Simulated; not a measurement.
Single-point calculation of MnSi8O18 (charge +1) (part 1 of 2)

- system: MnSi8O18 (defect cell, 27 atoms in the cell, total charge +1)
- method: DFT, PBE, plane waves, PAW, spin-polarised

The structure derives from a Materials Project entry.

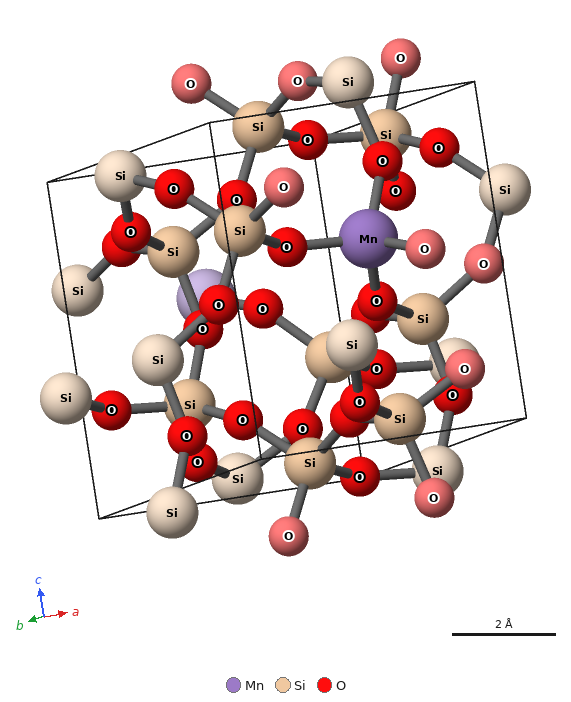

The input geometry (ball-and-stick view of the cell of the calculation, seen at an oblique angle; neighbours outside the cell are drawn fainter). An atom can appear more than once, as a periodic image. Near neighbours in the periodic cell (some may lie outside the picture): Mn has 4 O at 1.70 Å; Si has 4 O at 1.61 to 1.69 Å; O has 2 Si at 1.61 to 1.64 Å; O has 1 Mn at 1.70 Å and 1 Si at 1.68 to 1.69 Å.

### Input
```yaml
crystal:
  lattice:
    - [-5.0184321845, 0.0, 5.5094999628]
    - [2.5092160922, -4.3460897589, 5.5094999628]
    - [2.5092160922, 4.3460897589, 5.5094999628]
  atoms:
    - { symbol: Mn, position: [0.6010524999, 0.1283438241, 0.6043658377], spin: 4.0 }
    - { symbol: Si, position: [0.9353073963, 0.4639848781, 0.9317500719] }
    - { symbol: Si, position: [0.2703914065, 0.7971187643, 0.2697170367] }
    - { symbol: Si, position: [0.1473013733, 0.1529757441, 0.6877417586] }
    - { symbol: Si, position: [0.4913810167, 0.496937265, 0.0157519279] }
    - { symbol: Si, position: [0.8329688984, 0.8199150131, 0.3467000695] }
    - { symbol: Si, position: [0.2425617393, 0.7105335718, 0.7124828882] }
    - { symbol: Si, position: [0.566510834, 0.0521610656, 0.0596631951] }
    - { symbol: Si, position: [0.9154951406, 0.3802196754, 0.372196537] }
    - { symbol: O, position: [0.3274906132, 0.7402345796, 0.4775419147] }
    - { symbol: O, position: [0.6646038723, 0.0773387302, 0.8179240587] }
    - { symbol: O, position: [0.9951545033, 0.4020287115, 0.1404402539] }
    - { symbol: O, position: [0.1873832334, 0.9197767392, 0.7704828591] }
    - { symbol: O, position: [0.5149977182, 0.2620025381, 0.1069762112] }
    - { symbol: O, position: [0.8569020852, 0.5865103464, 0.4316940517] }
    - { symbol: O, position: [0.0343248858, 0.8833015749, 0.2976030856] }
    - { symbol: O, position: [0.3576966495, 0.2239001201, 0.6259496125] }
    - { symbol: O, position: [0.7013359165, 0.5503435707, 0.9602324297] }
    - { symbol: O, position: [0.0704787058, 0.2197425335, 0.4894096457] }
    - { symbol: O, position: [0.4106485984, 0.559558703, 0.8200443682] }
    - { symbol: O, position: [0.7381254775, 0.8991421552, 0.1599658866] }
    - { symbol: O, position: [0.6727543892, 0.9186517661, 0.5279440287] }
    - { symbol: O, position: [0.0016362061, 0.2670450755, 0.8503488784] }
    - { symbol: O, position: [0.338118307, 0.6059006926, 0.1818636821] }
    - { symbol: O, position: [0.7087036354, 0.3034725324, 0.436705742] }
    - { symbol: O, position: [0.0464024114, 0.6290992866, 0.78112318] }
    - { symbol: O, position: [0.3755055092, 0.9683495272, 0.1174402373] }
  host:
    lattice:
      - [5.0184321845, 0.0, 0.0]
      - [-2.5092160922, 4.3460897589, 0.0]
      - [0.0, 0.0, 5.5094999628]
    atoms:
      - { symbol: Si, position: [0.0, 0.4764209181, 0.3333333333] }
      - { symbol: Si, position: [0.5235790819, 0.5235790819, 0.0] }
      - { symbol: Si, position: [0.4764209181, 0.0, 0.6666666667] }
      - { symbol: O, position: [0.1583702961, 0.7439649913, 0.5389839625] }
      - { symbol: O, position: [0.5855946952, 0.8416297039, 0.8723172959] }
      - { symbol: O, position: [0.2560350087, 0.4144053048, 0.2056506292] }
      - { symbol: O, position: [0.4144053048, 0.2560350087, 0.7943493708] }
      - { symbol: O, position: [0.8416297039, 0.5855946952, 0.1276827041] }
      - { symbol: O, position: [0.7439649913, 0.1583702961, 0.4610160375] }
total_charge: 1
basis:
  ecutwfc: 420
  xc_grid: 2
kpoints:
  mp_grid: { grid: [2, 2, 2], shift: [0.5, 0.5, 0.5] }
hamiltonian:
  xc: pbe
scf:
  occupations: { method: tetrahedron }
output:
  forces: true
  eigenvalues: true
magnetization:
  spin_polarized: true
```

Run on 4 threads of Intel Xeon @ 2.50GHz (Skylake/Cascade Lake), 189 GiB of memory available, shared host.

Launched with:
```bash
dft run input.yaml --threads 4 --pin off --max-ram 10240MiB --backend cpu --events-out ev --progress --plain --runs-dir out
```

### Log
```
Warning: output.forces, output.stress, relax.cell or npt_langevin: where a Kohn–Sham band that disperses or a degenerate level is filled in part under the method tetrahedron, the forces or the stress that this run publishes need not agree with its energy (scf.occupations.method in the input reference, under Limitations); prefer a smearing scheme for the forces or the stress
band count auto-derived: 110 (N_el = 154.0; filled up to band 77; 106 by the electrons, moments and atoms)
Engine: dft, x86_64-unknown-linux-gnu
Pseudopotentials: kind: paw
Pseudopotential: Mn, paw, valence charge 15, recommended cutoff 420 eV (normal), Mn.paw
Pseudopotential: Si, paw, valence charge 4, recommended cutoff 420 eV (normal), Si.paw
Pseudopotential: O, paw, valence charge 6, recommended cutoff 420 eV (normal), O.paw
Functional definition: PBE
  parameter kappa = 0.804
  parameter beta = 0.06672455060314922
  exchange = pbe_x(kappa = kappa, mu = beta*pi^2/3)
  correlation = pbe_c(beta = beta)
Crystal: 27 atoms, lattice volume = 360.496 Å³
Basis set: ecut = 420 eV, 7069 PW (Γ), exchange–correlation on 100×100×100 points (8 copies of the dense FFT grid, shifted against one another)
Bands: 110, of which v1, the nominal top of the filled ones, is band 77 counted from 1 (76 counted from 0)
Symmetry: 1 space group operations
Space group: P1 (ITA 1), of the structure as read, at distance tolerance 7.1e-5 Å
Magnetic group: BNS 1.1 (UNI 1), of the structure as read, at distance tolerance 7.1e-5 Å
k-points: 4 of 8 (time reversal used)
Non-local potential: Mn, projectors of the file, l = 0: 3, l = 1: 2, l = 2: 3, l = 3: 1
Non-local potential: Si, projectors of the file, l = 0: 2, l = 1: 2, l = 2: 2
Non-local potential: O, projectors of the file, l = 0: 2, l = 1: 2, l = 2: 1
PAW form: soft (Blöchl's): semilocal exchange-correlation on the pseudo side does not see the compensation charge
PAW one-centre angular grid: Mn, 590 points (default); XC on 64 Gauss nodes
PAW one-centre angular grid: Si, 110 points (default); XC on 64 Gauss nodes
PAW one-centre angular grid: O, 110 points (default); XC on 64 Gauss nodes
Initial density: superposition of atomic densities (chi_scale 0.1, normalization cell, long waves kept (reshape's long-wave potential 0.38 eV rms))
Starting moments: Σ|m| = 4 μB on 1 of 27 sites
Initial wavefunctions: pseudopotential atomic-orbital guess
Functional: x = pbe(κ = 0.804, μ = 0.2195149727645171), c = pbe(β = 0.06672455060314922)
SCF iter   1: F=—  HF=-19263.468416 eV  |F-HF|=—  |Δ(HF+E_count)|=         —  Δρ=2.06e-1 (↑8.53e-2 ↓2.06e-1)  dr2=4.52e2  dr2_m=1.54e1  M=1.077 μB ∫|m|=1.390 μB  β_m=0.30  ethr=3.10e-3  ⟨swp⟩=6.0  Hψ=3673  notcnv=0  defer=123
preconditioner: auto → Kerker (q_TF=auto, 2.368 Å⁻¹)  [metal: no gap  n_scr=88 (ndim 8)  ℏωp=23.6 eV  f_vac=0.023]
spin=Collinear: Kerker preconditioning applied to the charge; magnetization (m = ρ↑ − ρ↓) channel mixes plain (no charge-response kernel on spin).
SCF iter   2: F=—  HF=-19244.138472 eV  |F-HF|=—  |Δ(HF+E_count)|=    1.93e1  Δρ=9.59e-2 (↑9.59e-2 ↓6.42e-2)  dr2=7.01e1  dr2_m=1.72e0  M=2.000 μB ∫|m|=2.119 μB  β_m=0.30  ethr=3.10e-3  ⟨swp⟩=5.0  Hψ=2417  notcnv=0  defer=216
preconditioner: auto → Resta (q_TF=auto, 2.368 Å⁻¹)  ε∞=2.9  [insulator: Δε(μ)=0.976 eV  Ē_g=17.053 eV  n_scr=88 (ndim 8)  ℏωp=23.6 eV  f_vac=0.015  ε∞_Penn≈2.9]
spin=Collinear: Resta preconditioning applied to the charge; magnetization (m = ρ↑ − ρ↓) channel mixes plain (no charge-response kernel on spin).
SCF iter   3: F=—  HF=-19230.937112 eV  |F-HF|=—  |Δ(HF+E_count)|=    1.32e1  Δρ=4.18e-2 (↑4.18e-2 ↓2.93e-2)  dr2=1.25e1  dr2_m=5.43e-1  M=2.000 μB ∫|m|=2.200 μB  β_m=0.30  ethr=3.10e-3  ⟨swp⟩=4.0  Hψ=1729  notcnv=0  defer=227
SCF iter   4: F=—  HF=-19228.514764 eV  |F-HF|=—  |Δ(HF+E_count)|=    2.42e0  Δρ=1.98e-2 (↑1.53e-2 ↓1.98e-2)  dr2=2.67e0  dr2_m=2.53e-1  M=2.000 μB ∫|m|=2.226 μB  β_m=0.30  ethr=3.10e-3  ⟨swp⟩=3.5  Hψ=1619  notcnv=0  defer=227
SCF iter   5: F=—  HF=-19228.661207 eV  |F-HF|=—  |Δ(HF+E_count)|=   1.46e-1  Δρ=1.79e-2 (↑1.79e-2 ↓1.10e-2)  dr2=2.01e0  dr2_m=1.08e-1  M=2.000 μB ∫|m|=2.195 μB  β_m=1.00  ethr=1.74e-3  ⟨swp⟩=2.0  Hψ=1060  notcnv=0  defer=228
SCF iter   6: F=—  HF=-19230.601435 eV  |F-HF|=—  |Δ(HF+E_count)|=    1.94e0  Δρ=4.58e-2 (↑3.44e-2 ↓4.58e-2)  dr2=2.29e1  dr2_m=1.63e-1  M=2.000 μB ∫|m|=2.187 μB  β_m=0.30  ethr=1.31e-3  ⟨swp⟩=4.0  Hψ=1372  notcnv=0  defer=228
SCF iter   7: F=—  HF=-19228.735575 eV  |F-HF|=—  |Δ(HF+E_count)|=    1.87e0  Δρ=8.83e-3 (↑6.77e-3 ↓8.83e-3)  dr2=9.39e-1  dr2_m=9.07e-3  M=2.000 μB ∫|m|=2.174 μB  β_m=1.00  ethr=1.31e-3  ⟨swp⟩=4.0  Hψ=1732  notcnv=0  defer=228
SCF iter   8: F=—  HF=-19228.665282 eV  |F-HF|=—  |Δ(HF+E_count)|=   7.03e-2  Δρ=2.17e-3 (↑2.17e-3 ↓1.14e-3)  dr2=4.68e-2  dr2_m=1.53e-3  M=2.000 μB ∫|m|=2.171 μB  β_m=0.30  ethr=6.10e-4  ⟨swp⟩=2.0  Hψ=864  notcnv=0  defer=228
SCF iter   9: F=—  HF=-19228.683847 eV  |F-HF|=—  |Δ(HF+E_count)|=   1.86e-2  Δρ=3.28e-3 (↑1.46e-3 ↓3.28e-3)  dr2=7.71e-2  dr2_m=4.11e-3  M=2.000 μB ∫|m|=2.166 μB  β_m=0.30  ethr=3.04e-5  ⟨swp⟩=3.0  Hψ=1336  notcnv=0  defer=228
SCF iter  10: F=—  HF=-19228.682124 eV  |F-HF|=—  |Δ(HF+E_count)|=   1.72e-3  Δρ=1.13e-3 (↑5.04e-4 ↓1.13e-3)  dr2=2.91e-3  dr2_m=1.93e-3  M=2.000 μB ∫|m|=2.159 μB  β_m=0.30  ethr=3.04e-5  ⟨swp⟩=2.0  Hψ=696  notcnv=0  defer=228
SCF iter  11: F=—  HF=-19228.684942 eV  |F-HF|=—  |Δ(HF+E_count)|=   2.82e-3  Δρ=9.89e-4 (↑4.19e-4 ↓9.89e-4)  dr2=1.52e-3  dr2_m=1.59e-3  M=2.000 μB ∫|m|=2.155 μB  β_m=0.30  ethr=1.89e-6  ⟨swp⟩=2.4  Hψ=995  notcnv=0  defer=228
SCF iter  12: F=—  HF=-19228.686354 eV  |F-HF|=—  |Δ(HF+E_count)|=   1.41e-3  Δρ=6.46e-4 (↑5.69e-4 ↓6.46e-4)  dr2=5.85e-5  dr2_m=1.21e-3  M=2.000 μB ∫|m|=2.151 μB  β_m=0.30  ethr=9.89e-7  ⟨swp⟩=2.0  Hψ=885  notcnv=0  defer=228
Mixer restart at iter 12: flushing history
spin-set hold released at iteration 12 (site moments contracting): the magnetisation degrees of freedom join the quasi-Newton model from the next iteration; the mixer history was flushed
SCF iter  13: F=—  HF=-19228.687641 eV  |F-HF|=—  |Δ(HF+E_count)|=   1.29e-3  Δρ=5.77e-4 (↑5.77e-4 ↓4.91e-4)  dr2=2.71e-5  dr2_m=9.40e-4  M=2.000 μB ∫|m|=2.148 μB  β_m=0.58  ethr=3.80e-8  ⟨swp⟩=3.0  Hψ=1452  notcnv=0  defer=228
SCF iter  14: F=—  HF=-19228.690019 eV  |F-HF|=—  |Δ(HF+E_count)|=   2.38e-3  Δρ=1.19e-3 (↑5.48e-4 ↓1.19e-3)  dr2=1.15e-2  dr2_m=3.67e-4  M=2.000 μB ∫|m|=2.138 μB  β_m=0.20  ethr=1.76e-8  ⟨swp⟩=4.0  Hψ=1884  notcnv=0  defer=228  recentre
SCF iter  15: F=—  HF=-19228.688680 eV  |F-HF|=—  |Δ(HF+E_count)|=   1.34e-3  Δρ=3.66e-4 (↑3.66e-4 ↓3.15e-4)  dr2=8.50e-6  dr2_m=3.82e-4  M=2.000 μB ∫|m|=2.141 μB  β_m=0.49  ethr=1.76e-8  ⟨swp⟩=4.0  Hψ=1964  notcnv=0  defer=228
SCF iter  16: F=—  HF=-19228.688984 eV  |F-HF|=—  |Δ(HF+E_count)|=   3.04e-4  Δρ=3.90e-5 (↑1.55e-5 ↓3.90e-5)  dr2=1.03e-5  dr2_m=8.76e-7  M=2.000 μB ∫|m|=2.134 μB  β_m=0.52  ethr=5.52e-9  ⟨swp⟩=4.0  Hψ=1866  notcnv=0  defer=228
SCF iter  17: F=—  HF=-19228.689563 eV  |F-HF|=—  |Δ(HF+E_count)|=   5.78e-4  Δρ=1.12e-5 (↑9.92e-6 ↓1.12e-5)  dr2=9.95e-7  dr2_m=1.18e-7  M=2.000 μB ∫|m|=2.134 μB  β_m=0.61  ethr=5.52e-9  ⟨swp⟩=2.5  Hψ=1283  notcnv=0  defer=228
SCF iter  18: F=—  HF=-19228.689563 eV  |F-HF|=—  |Δ(HF+E_count)|=   2.44e-8  Δρ=6.43e-6 (↑5.55e-6 ↓6.43e-6)  dr2=3.62e-7  dr2_m=3.24e-8  M=2.000 μB ∫|m|=2.134 μB  β_m=0.63  ethr=6.46e-10  ⟨swp⟩=2.9  Hψ=1052  notcnv=0  defer=228
SCF iter  19: F=-19228.689563 eV  HF=-19228.689563 eV  |F-HF|=3.57e-8  |Δ(HF+E_count)|=   1.48e-8  Δρ=2.05e-6 (↑1.89e-6 ↓2.05e-6)  dr2=4.17e-8  dr2_m=2.70e-9  M=2.000 μB ∫|m|=2.134 μB  ethr=6.49e-11  ⟨swp⟩=9.4  Hψ=4971  notcnv=0
SCF 1 converged in 19 iterations: F = -19228.689563 eV  dr2 = 4.17e-8
  greatest PAW one-centre occupation: 1.000 electrons in one spin orbital (limit 2), on the Mn atom at site 0 (counted from 0), in its partial waves of l = 0
```

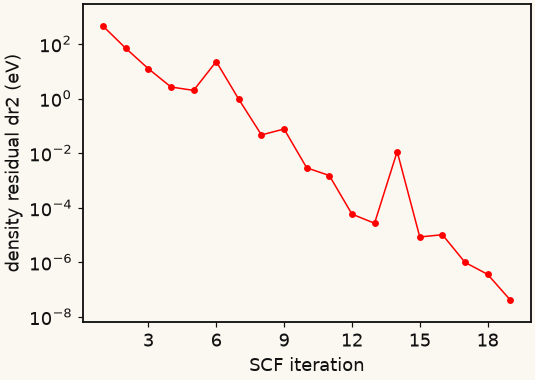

Convergence of the self-consistent field: density residual dr2 against the SCF iteration. The residual falls unevenly and jumps up by a factor of two or more 2 times on the way down.

```
this state was not tested for a lower state beside it, because cold or Methfessel-Paxton smearing, or corrected tetrahedra, fill the levels in a way that the test cannot read (fill_not_monotonic; see scf.lower_state_search)
SCF converged after 19 iterations
Magnetization: 2.0000 μB (78.0000 up, 76.0000 down)
Absolute magnetization: 2.1426 μB (∫|ρ↑−ρ↓|, with the PAW one-centre terms)
Spin contamination: 0.0184 ħ² per cell (⟨S²⟩ above its minimum at these occupations)
```

Timing: the run behind this (27 atoms in its input) took 34 s of wall time on 4 threads of Intel Xeon at 2.5 GHz (Skylake/Cascade Lake). The machine was shared with other jobs. The program was a development build.
